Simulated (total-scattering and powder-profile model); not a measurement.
# G(r) of FePO₄ with X-rays and with neutrons

FePO₄ in the trigonal space group P3₁21; a = 5.027 Å and c = 11.234 Å. Both functions were computed from this structure, cut at Q = 25 Å⁻¹.

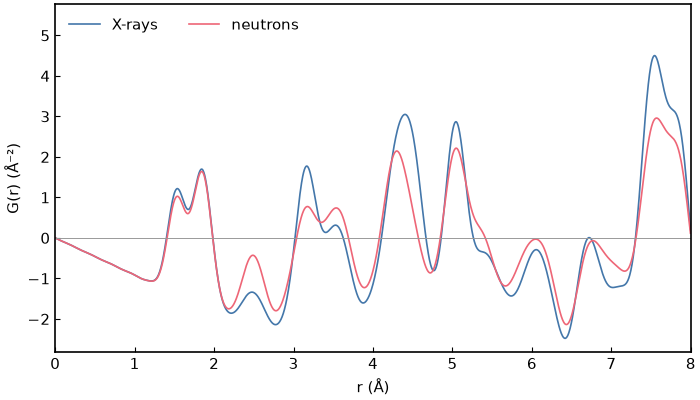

Every pair of atoms contributes at the same distance to both curves, but not with the same weight, since it counts by the product of what both atoms scatter. Fe–Fe pairs, nearest at 4.53 Å, have a weight of 4.57 with X-rays and 2.25 with neutrons (1 would be a pair of average scatterers). X-rays weigh atoms by their electrons (Fe 26, P 15 and O 8), neutrons by nuclear scattering lengths (Fe 9.4 fm, P 5.1 fm and O 5.8 fm).
